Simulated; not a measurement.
# Angle-resolved view of the (001) face of NaBi (slab Na3Bi2)

Aim: the bands that angle-resolved photoemission would see on the (001) face of NaBi (slab Na3Bi2), and the vacuum level. Spin–orbit coupling is left out of the bands unless a step names it.

Calculated with an electronic-structure code; DFT, LDA, plane-wave PAW, default files, scalar-relativistic.

**1. Starting point**

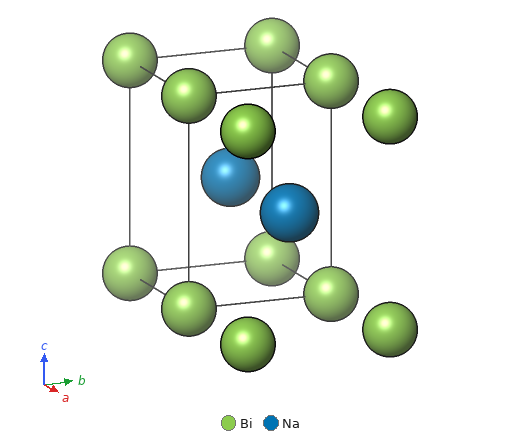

The starting structure, seen slightly off an axis (bismuth green, sodium blue). 2×1×1 cells are drawn. Some periodic images of atoms are drawn too.

**2. The crystal that the slab is cut from**

The crystal itself, as given and without relaxation, is the reference for what the surface changes.

The input, input.yaml:

```yaml
crystal:
  lattice:
    - [3.40520362, 0.0, 0.0]
    - [0.0, 3.40520362, 0.0]
    - [0.0, 0.0, 4.86713862]
  atoms:
    - { symbol: Bi, position: [0.0, 0.0, 0.0] }
    - { symbol: Na, position: [0.5, 0.5, 0.5] }
kpoints:
  mp_grid: { grid: [12, 12, 8] }
scf:
  occupations: { method: fermi_dirac, width: 0.05 }
  n_extra_bands: 12
hamiltonian:
  xc: lda
  pseudopotentials: { kind: paw }
output:
  forces: true
  stress: true
  efg: { contact_densities: true }
  dos:
    projected: true
    de: 0.05
    e_range: [-30, 12]
    nscf_kmesh: { grid: [16, 16, 12] }
```

On the command line:

```
$ dft run input.yaml --threads 2 --pin off --max-ram 4096MiB --backend cpu --events-out ev --progress --plain --runs-dir out
```

Numbers of over 12 decimals in the logs are rounded to 6 here.

The program printed:

```text
scf.n_extra_bands = 12 over 12 filled bands (N_el = 24.0): the run solves 24 bands
Bi: output.efg is read without spin–orbit coupling, which moves field gradients at and beside such atoms by some per cent and up to a factor of two; PAW files take it under magnetization.noncollinear and magnetization.spin_orbit
Engine: dft, x86_64-unknown-linux-gnu
Pseudopotentials: kind: paw
Pseudopotential: Bi, paw, valence charge 15, recommended cutoff 420 eV (normal), Bi.paw
Pseudopotential: Na, paw, valence charge 9, recommended cutoff 420 eV (normal), Na.paw
Functional definition: SPW92
  exchange = slater_x
  correlation = pw_c
Crystal: 2 atoms, lattice volume = 56.436 Å³
Basis set: ecut = 420 eV, 1093 PW (Γ)
Bands: 24, of which v1, the nominal top of the filled ones, is band 12 counted from 1 (11 counted from 0)
Symmetry: 16 space group operations
Space group: P4/mmm (ITA 123), of the structure as read, at distance tolerance 3.8e-5 Å
k-points: 140 of 1152
Non-local potential: Bi, projectors of the file, l = 0: 2, l = 1: 2, l = 2: 2, l = 3: 2
Non-local potential: Na, projectors of the file, l = 0: 3, l = 1: 2, l = 2: 1
PAW form: soft (Blöchl's): semilocal exchange-correlation on the pseudo side does not see the compensation charge
PAW frozen core: Bi, regenerated for the run's functional, and the local potential with it (the file was generated under x = pbe(κ = 0.804, μ = 0.219515), c = pbe(β = 0.066725))
PAW frozen core: Na, regenerated for the run's functional, and the local potential with it (the file was generated under x = pbe(κ = 0.804, μ = 0.219515), c = pbe(β = 0.066725))
PAW one-centre angular grid: Bi, 590 points (default); XC on 64 Gauss nodes
PAW one-centre angular grid: Na, 110 points (default); XC on 64 Gauss nodes
Initial density: superposition of atomic densities (neutral atoms: chi_scale 0, normalization atom), corrected by the library's trained network
Initial wavefunctions: pseudopotential atomic-orbital guess
Functional: x = slater, c = lda
SCF iter   1: F=—  HF=-13553.156077 eV  |F-HF|=—  |Δ(HF+E_count)|=         —  Δρ=6.06e-3  dr2=1.90e-2  ethr=1.77e-3  ⟨swp⟩=6.0  Hψ=15392  notcnv=0  defer=347
preconditioner: auto → Kerker (q_TF=auto, 2.366 Å⁻¹)  [metal: Δε(μ)=0.077 eV  Ē_g=14.706 eV  σ=0.050 eV  W_gap=0.35  n_scr=14 (ndim 8)  ℏωp=12.1 eV  f_vac=0.000  D(μ)=0.77/eV (n_scr^D=2)]
SCF iter   2: F=—  HF=-13553.148424 eV  |F-HF|=—  |Δ(HF+E_count)|=   7.65e-3  Δρ=2.85e-3  dr2=7.81e-3  ethr=7.93e-5  ⟨swp⟩=2.6  Hψ=5763  notcnv=0  defer=642
SCF iter   3: F=—  HF=-13553.146106 eV  |F-HF|=—  |Δ(HF+E_count)|=   2.32e-3  Δρ=8.80e-4  dr2=1.60e-3  ethr=3.25e-5  ⟨swp⟩=1.8  Hψ=2989  notcnv=0  defer=642
SCF iter   4: F=—  HF=-13553.145596 eV  |F-HF|=—  |Δ(HF+E_count)|=   5.10e-4  Δρ=3.10e-4  dr2=1.99e-4  ethr=6.67e-6  ⟨swp⟩=1.7  Hψ=2715  notcnv=0  defer=642
SCF iter   5: F=—  HF=-13553.145532 eV  |F-HF|=—  |Δ(HF+E_count)|=   6.35e-5  Δρ=1.47e-4  dr2=2.64e-5  ethr=8.30e-7  ⟨swp⟩=1.8  Hψ=2742  notcnv=0  defer=642
SCF iter   6: F=—  HF=-13553.145518 eV  |F-HF|=—  |Δ(HF+E_count)|=   1.47e-5  Δρ=3.38e-5  dr2=1.01e-6  ethr=1.10e-7  ⟨swp⟩=1.8  Hψ=2726  notcnv=0  defer=642
SCF iter   7: F=-13553.145518 eV  HF=-13553.145518 eV  |F-HF|=4.56e-8  |Δ(HF+E_count)|=   4.67e-8  Δρ=9.66e-6  dr2=8.29e-8  ethr=4.17e-10  ⟨swp⟩=10.4  Hψ=19251  notcnv=0
SCF 1 converged in 7 iterations: F = -13553.145518 eV  dr2 = 8.29e-8
  greatest PAW one-centre occupation: 0.999 electrons in one spin orbital (limit 2), on the Na atom at site 1 (counted from 0), in its partial waves of l = 0
NSCF: frozen V_eff on 315 k-points
SCF converged after 7 iterations
Free energy (F): -13553.145518 eV
Harris-Foulkes:  -13553.145518 eV  (|F-HF|=4.56e-8)
Internal energy: -13553.139805 eV  (E = F + TS)
E sigma→0 (E₀):  -13553.142661 eV
Entropy (-TS):   -0.005712 eV (-2.856 meV/atom)
Fermi energy:    7.418208 eV
--- Per-component energies (eV) ---
  E_band       = -324.708389
  E_kinetic    = 424.533126
  E_local      = -2782.854736  (includes V_loc(G=0)·N_el)
  E_nonlocal   = 679.295265
  E_hartree    = 939.010951
  E_xc         = -188.520593
  E_vxc        = -194.180591  (∫ρ·V_xc dr)
  E_paw        = -10597.644516  (= ΣΔE_a)
  E_vpaw       = -329.520947  (= ΣTr[D̂ρ^β])
  E_aug_tail   = -0.000557  (compensation charges beyond the density's cutoff)
  E_ewald      = -2027.094751
  E_core_change = 0.136005  (= ΣΔE_core)
  E_smearing   = -0.005712  (= −TS)
  E_closure    = 0.000000  (closes the sum)
  Σ components = -13553.145518   (vs F -13553.145518, Δ=0.00e0)
--- Forces (eV/Å), atoms counted from 1 ---
  atom   1  Bi    -0.00000000     0.00000000     0.00000000
  atom   2  Na     0.00000000    -0.00000000    -0.00000000
  max |Σ_I F_I| component: 9.08e-29 eV/Å
--- Stress (GPa, compression-positive) ---
       -2.280999       0.000000       0.000000
        0.000000      -2.280999       0.000000
        0.000000       0.000000      -1.416203
  P = ⅓ Tr σ = -1.9927 GPa (-19.927 kbar)
--- PAW observables at the nuclei: V_zz in 10²¹ V/m², potentials from the cell's mean, atoms counted from 1 ---
  atom   1  Bi V_zz =   -69.998243   η = 0.0000   by run symmetry: allowed
            electrostatic potential = -17827.494733 V   contact ρ = 17837430.429460 e/Å³
  atom   2  Na V_zz =    -0.272851   η = 0.0000   by run symmetry: allowed
            electrostatic potential = -979.548386 V   contact ρ = 5837.472035 e/Å³
--- Band table (eV; the first three rows and the last of 140) ---
  k-point 0: bands = [... 8 lower, -14.8713, -4.5348, 5.4699, 7.8638, 10.3538, 10.3538, 13.7037, 14.2681, ... 8 higher]
  k-point 1: bands = [... 8 lower, -14.8712, -4.5095, 4.9009, 8.6918, 10.3774, 10.3774, 13.7623, 14.3486, ... 8 higher]
  k-point 2: bands = [... 8 lower, -14.8711, -4.4467, 4.0593, 10.3085, 10.4362, 10.4362, 13.9158, 14.5903, ... 8 higher]
  k-point 139: bands = [... 8 lower, -14.8106, -1.3855, 5.1051, 5.1051, 7.2852, 10.5328, 11.0118, 11.0118, ... 8 higher]
```

Elapsed: 4.9 s, on 2 threads of AMD EPYC 9R45, shared host; peak memory 0.53 GiB.

The column dr2 measures how far the density is from self-consistency, as an energy; F and HF (Harris–Foulkes) agree once it is small.

Numbers from this step:

| Item | Value |
| --- | --- |
| free energy | -13553.1455 eV |
| energy at zero smearing | -13553.1427 eV |
| smearing term TS | 0.005712 eV |
| Fermi energy | 7.418 eV |
| symmetry operations | 16 |
| pressure | -1.993 GPa |
| zero of energy | Fermi level |
| share of occupied states in no projected shell | 0.0027 of the occupied states in the window |
| DOS at the Fermi level | 0.7391 states/eV/cell |

Maxima picked by a test of local sharpness, so broad peaks and shoulders can be missing; peaks within 0.45 eV of a curve's cut are left out. Valence peaks, by row:

| photon energy (eV) | binding energy (eV) | height (% of the maximum within 13 eV) | main shell | its share (%) |
| --- | --- | --- | --- | --- |
| 21.2 | 10.3 | 21.73 | Bi 6s | 81.17 |
| 21.2 | 1.85 | 100 | Bi 6p | 98.17 |
| 100 | 24.3 | 6116 | Na 2p | 84.87 |
| 100 | 22.4 | 6093 | Bi 5d | 81.65 |
| 100 | 10.55 | 100 | Bi 6s | 33.89 |
| 100 | 2.2 | 98.03 | Bi 6p | 68.52 |
| 1487 | 22.3 | 3092 | Bi 5d | 98.82 |
| 1487 | 10.35 | 100 | Bi 6s | 75.63 |
| 1487 | 1.9 | 96.04 | Bi 6p | 85.17 |
| 2150 | 22.3 | 2865 | Bi 5d | 99.33 |
| 2150 | 10.35 | 100 | Bi 6s | 77.42 |
| 2150 | 1.85 | 98.53 | Bi 6p | 86.64 |
| 5415 | 22.3 | 1713 | Bi 5d | 99.77 |
| 5415 | 10.35 | 100 | Bi 6s | 85.19 |
| 5415 | 1.85 | 97.26 | Bi 6p | 89.47 |

Recipe: projected DOS times atomic cross section and asymmetry factor (unpolarised light, 54.7° from the beam), occupied states only, Fermi edge at 20 K, a Lorentzian width of 0.1 eV growing by 0.08 eV per eV of binding energy, and a resolution of 0.1 eV. Curves are cut 10 eV under the photon energy, above any shell that the free atom's threshold puts out of reach, or at the lower edge of the window: 11.2 eV at 21.2 eV, 25.9 eV at 100 eV, 25.9 eV at 1486.7 eV, 25.9 eV at 2150 eV and 25.9 eV at 5414.7 eV. Matrix elements of the solid and inelastic losses aren't modelled, nor non-dipole terms, which matter above 3 keV.

Share of each shell in the spectrum's area (%), by photon energy:

| shell | 21.2 eV | 100 eV | 1486.7 eV | 2150 eV | 5414.7 eV |
| --- | --- | --- | --- | --- | --- |
| Bi 6s | 11.7 | 0.4 | 2.4 | 2.6 | 4.7 |
| Bi 6p | 87.6 | 0.8 | 3.0 | 3.5 | 5.7 |
| Bi 5d | 0.0 | 47.1 | 88.9 | 90.7 | 88.6 |
| Na 2p | 0.0 | 51.7 | 5.6 | 3.2 | 0.9 |

At the Fermi level the DOS is 0.74 states/eV a cell, and on the broadened curves Bi 6p holds 90 % of the total there.

**3. Relaxation**

System of this step: Na3Bi2. The cell holds 5 atoms: 3 Na and 2 Bi. Cell: a = 3.405 Å, b = 3.405 Å, c = 25.734 Å, α = 90.0°, β = 90.0°, γ = 90.0°. It derives from NaBi. How the cell was made: not stoichiometric; both faces alike. Regions: L1, 1 atom (1 Na); L2, 1 atom (1 Bi); L3, 1 atom (1 Na); rest, 2 atoms (1 Bi and 1 Na). Vacuum lies along c.

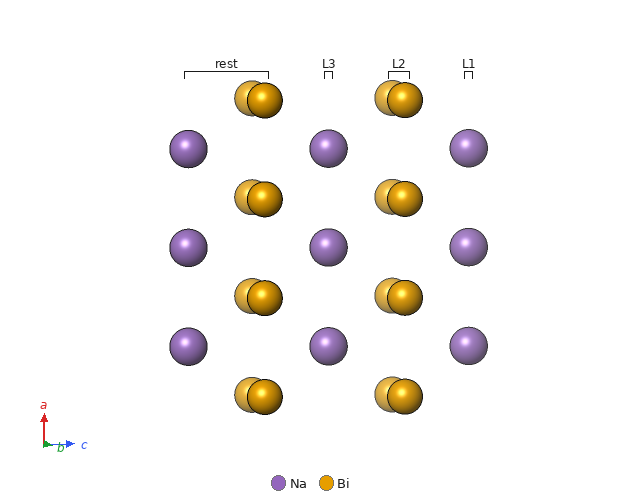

The cell of this step (sodium purple, bismuth orange). 3×1×1 cells are drawn. Some periodic images of atoms are drawn too.

Levels and vacuum steps follow bond lengths, so the atoms are relaxed first. 1 atoms are held to stand for the bulk.

The input, input.yaml:

```yaml
crystal:
  lattice:
    - [3.40520362, 0.0, 0.0]
    - [0.0, 3.40520362, 0.0]
    - [0.0, 0.0, 25.73427724]
  atoms:
    - { symbol: Na, position: [0.5, 0.5, 0.689130574] }
    - { symbol: Bi, position: [1.0, 1.0, 0.594565287] }
    - { symbol: Na, position: [0.5, 0.5, 0.5] }
    - { symbol: Bi, position: [1.0, 1.0, 0.405434713] }
    - { symbol: Na, position: [0.5, 0.5, 0.310869426] }
kpoints:
  mp_grid: { grid: [10, 10, 1] }
scf:
  occupations: { method: fermi_dirac, width: 0.05 }
  n_extra_bands: 8
hamiltonian:
  xc: lda
  pseudopotentials: { kind: paw }
output:
  forces: true
  write_potential: true
  volumetric_format: []
relax:
  f_tol: 0.03
  max_steps: 45
  constraints: [{ sites: [2] }]
```

The program printed:

```text
[...]
Crystal: 5 atoms, lattice volume = 298.400 Å³
Basis set: ecut = 420 eV, 5835 PW (Γ)
Bands: 37, of which v1, the nominal top of the filled ones, is band 29 counted from 1 (28 counted from 0)
Symmetry: 16 space group operations
[...]
k-points: 21 of 100
[...]
SCF iter   1: F=—  HF=-28572.565878 eV  |F-HF|=—  |Δ(HF+E_count)|=         —  Δρ=5.13e-3  dr2=7.98e-1  ethr=1.77e-3  ⟨swp⟩=9.9  Hψ=3814  notcnv=0  defer=5
[...]
SCF iter   6: F=-28572.474772 eV  HF=-28572.474772 eV  |F-HF|=4.19e-8  |Δ(HF+E_count)|=   1.53e-5  Δρ=2.12e-5  dr2=2.63e-6  ethr=3.95e-8  ⟨swp⟩=9.5  Hψ=6194  notcnv=0
SCF 1 converged in 6 iterations: F = -28572.474772 eV  dr2 = 2.63e-6
[...]
relax step   1: F+E_penalty+E_count = -28572.47477156 eV  Δ(F+E_penalty+E_count) = +0.000e0 eV  max|allowed force component| = 3.474e-1 eV/Å  Δτ_max = 0.0000 Å  (6 SCF iters, dr2 threshold 2.25e-5 eV, accepted)
[...]
iter 1 solved again at ethr=1.41e-4 eV; its pass at ethr=3.10e-3 eV (dr2=8.06e-2 eV) is discarded
[...]
SCF iter   6: F=-28572.565911 eV  HF=-28572.565911 eV  |F-HF|=2.18e-7  |Δ(HF+E_count)|=   2.15e-6  Δρ=9.07e-6  dr2=2.83e-7  ethr=1.32e-8  ⟨swp⟩=11.0  Hψ=6393  notcnv=0
SCF 2 converged in 6 iterations: F = -28572.565911 eV  dr2 = 2.83e-7
relax step   2: F+E_penalty+E_count = -28572.56591083 eV  Δ(F+E_penalty+E_count) = -9.114e-2 eV  max|allowed force component| = 2.012e-1 eV/Å  Δτ_max = 0.1933 Å  (6 SCF iters, dr2 threshold 7.54e-6 eV, accepted)
SCF iter   1: F=—  HF=-28572.610094 eV  |F-HF|=—  |Δ(HF+E_count)|=         —  Δρ=1.92e-3  dr2=1.18e-1  ethr=9.11e-4  ⟨swp⟩=5.3  Hψ=2016  notcnv=0  defer=30
[...]
SCF iter   6: F=-28572.600529 eV  HF=-28572.600530 eV  |F-HF|=2.08e-7  |Δ(HF+E_count)|=   7.86e-8  Δρ=1.22e-5  dr2=3.71e-7  ethr=4.44e-9  ⟨swp⟩=10.8  Hψ=6472  notcnv=0
SCF 3 converged in 6 iterations: F = -28572.600529 eV  dr2 = 3.71e-7
relax step   3: F+E_penalty+E_count = -28572.60052938 eV  Δ(F+E_penalty+E_count) = -3.462e-2 eV  max|allowed force component| = 8.009e-2 eV/Å  Δτ_max = 0.1904 Å  (6 SCF iters, dr2 threshold 2.53e-6 eV, accepted)
[...]
relax step   4: F+E_penalty+E_count = -28572.60272987 eV  Δ(F+E_penalty+E_count) = -2.200e-3 eV  max|allowed force component| = 3.364e-2 eV/Å  Δτ_max = 0.0664 Å  (6 SCF iters, dr2 threshold 1.02e-6 eV, accepted)
SCF iter   1: F=—  HF=-28572.603849 eV  |F-HF|=—  |Δ(HF+E_count)|=         —  Δρ=4.06e-4  dr2=3.68e-3  ethr=7.59e-5  ⟨swp⟩=4.2  Hψ=1582  notcnv=0  defer=44
[...]
SCF iter   5: F=-28572.603404 eV  HF=-28572.603404 eV  |F-HF|=8.37e-10  |Δ(HF+E_count)|=   1.44e-7  Δρ=2.83e-6  dr2=8.55e-8  ethr=1.75e-10  ⟨swp⟩=9.1  Hψ=5384  notcnv=0
SCF 5 converged in 5 iterations: F = -28572.603404 eV  dr2 = 8.55e-8
relax step   5: F+E_penalty+E_count = -28572.60340434 eV  Δ(F+E_penalty+E_count) = -6.745e-4 eV  max|allowed force component| = 1.513e-3 eV/Å  Δτ_max = 0.0206 Å  (5 SCF iters, accepted)
NSCF: frozen V_eff on 21 k-points
the band table was solved once a step of the walk had ended and its energy, with any forces and stress, was formed, with the checks that follow a solve (4105 applications of the Hamiltonian). They found nothing against the state; the energy, forces and stress were not computed again (output.eigenvalues in the input reference)
WARN: The output density's exchange-correlation potential varies sharply where the density is thin. Do not read a vacuum level from v_tot or v_xc, or from such a field of the output density. On a cell that repeats whose density bears no net charge and no dipole along the vacuum's axis use v_es (v_loc + v_h of the components); under efield.dipole_correction with no amplitude use v_es + v_field, which holds any externa [...]
SCF converged after 5 iterations
Free energy (F): -28572.603404 eV
[...]
Internal energy: -28572.585535 eV  (E = F + TS)
E sigma→0 (E₀):  -28572.594470 eV
Entropy (-TS):   -0.017869 eV (-3.574 meV/atom)
Fermi energy:    1.694083 eV
[...]
--- Forces (eV/Å), atoms counted from 1 ---
  atom   1  Na     0.00000000     0.00000000     0.00082353
  atom   2  Bi     0.00000000     0.00000000     0.00151335
  atom   3  Na    -0.00000000    -0.00000000     0.00000000
  atom   4  Bi     0.00000000     0.00000000    -0.00151335
  atom   5  Na     0.00000000     0.00000000    -0.00082353
  max |Σ_I F_I| component: 2.17e-19 eV/Å
--- Band table (eV; the first three rows and the last of 21) ---
  k-point 0: bands = [... 25 lower, -1.4581, 0.8565, 1.5031, 3.5399, 4.2122, 4.4560, 4.4560, 4.5643, ... 4 higher]
  k-point 1: bands = [... 25 lower, -1.3326, 0.9680, 1.6185, 3.0535, 3.2475, 3.7430, 4.3517, 4.5750, ... 4 higher]
  k-point 2: bands = [... 25 lower, -0.9703, 0.8259, 1.1682, 1.5492, 2.0085, 4.0833, 4.7266, 4.9107, ... 4 higher]
  k-point 20: bands = [... 25 lower, -1.0040, -0.8715, -0.8715, 1.5476, 2.4614, 4.0831, 4.4312, 5.2555, ... 4 higher]
--- Relaxed structure (5 steps of the walk, 5 accepted, 0 SCFs on fresh bases) ---
  F+E_penalty+E_count = -28572.60340434 eV   max|allowed force component| = 1.513e-3 eV/Å
  atoms:
    - { symbol: Na, position: [0.5, 0.5, 0.672986] }
    - { symbol: Bi, position: [1.0, 1.0, 0.590598] }
    - { symbol: Na, position: [0.5, 0.5, 0.5] }
    - { symbol: Bi, position: [1.0, 1.0, 0.409402] }
    - { symbol: Na, position: [0.5, 0.5, 0.327014] }
```

It took 8.9 s on 2 threads; peak memory 0.63 GiB.

Relaxation path:

| step | energy less that of the first step (eV) | largest force component (eV/Å) |
| --- | --- | --- |
| 1 | 0.0000 | 0.3474 |
| 2 | -0.0911 | 0.2012 |
| 3 | -0.1258 | 0.0801 |
| 4 | -0.1280 | 0.0336 |
| 5 | -0.1286 | 0.0015 |

Forces are held to the 16 operations that the run works with; a distortion that breaks them can't arise in this run.

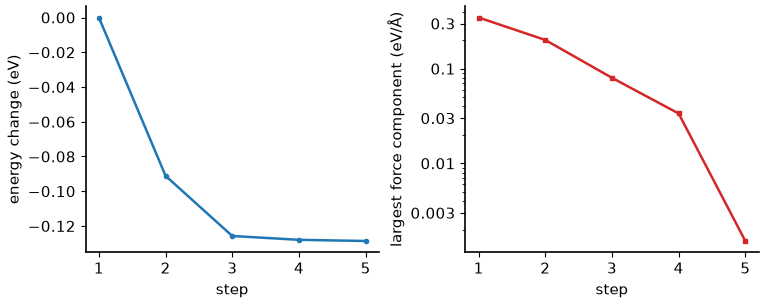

Energy and largest force along the relaxation.

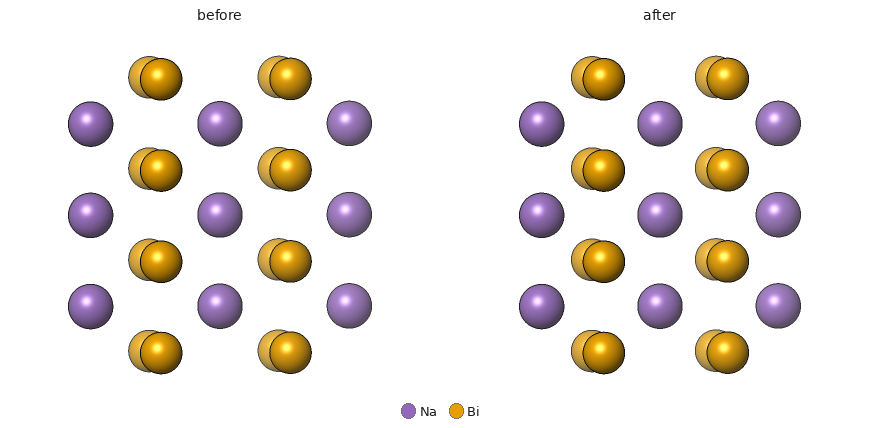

Before and after, at one scale.

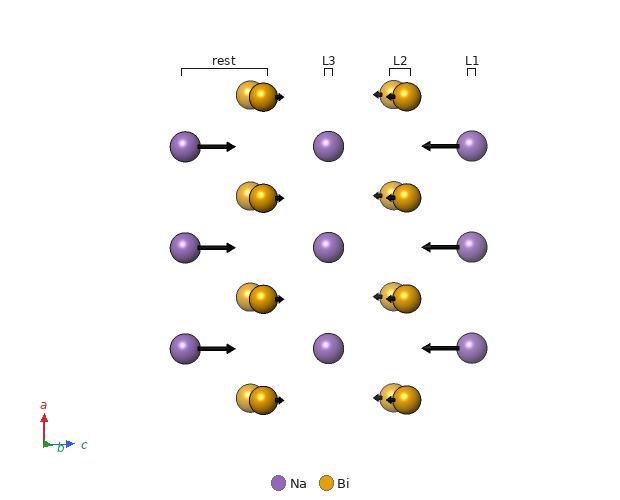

Displacements in the relaxation, exaggerated; the longest in the cell stands for 0.42 Å. 3×1×1 cells are drawn. Some periodic images of atoms are drawn too.

The atoms that moved most (Å):

| atom | dx | dy | dz | length |
| --- | --- | --- | --- | --- |
| Na1 | 0.000 | 0.000 | -0.415 | 0.415 |
| Na5 | 0.000 | 0.000 | 0.415 | 0.415 |
| Bi2 | 0.000 | 0.000 | -0.102 | 0.102 |
| Bi4 | 0.000 | 0.000 | 0.102 | 0.102 |

Final coordinates:

```xyz
5
Lattice="3.4052 0.0000 0.0000 0.0000 3.4052 0.0000 0.0000 0.0000 25.7343" Properties=species:S:1:pos:R:3
Na    1.7026    1.7026   17.3188
Bi    3.4052    3.4052   15.1986
Na    1.7026    1.7026   12.8671
Bi    3.4052    3.4052   10.5357
Na    1.7026    1.7026    8.4155
```

Numbers from this step:

* free energy: -28572.6034 eV
* energy at zero smearing: -28572.5945 eV
* smearing term TS: 0.01787 eV
* Fermi energy: 1.694 eV
* work function, upper face: 2.899 eV
* work function, lower face: 2.899 eV

The relaxation ends 26 meV an atom lower, with a largest force component of 0.0015 eV/Å on the free atoms.

(Part 1 of 3 ends here.)

[Logs are printed without paths, hosts, clocks, repeated set-up lines and the standing remarks that a program may print on its own settings, such as how far it seeks lower states.]

[Hosts, paths, dates, database ids (printed as entryN), source tags and the programs' standing remarks are cut or masked in the printed files.]

[Maps of the electrostatic potential energy from the program leave out the sawtooth potential of an applied field or a dipole correction, so their vacuum need not be flat; work functions include it.]
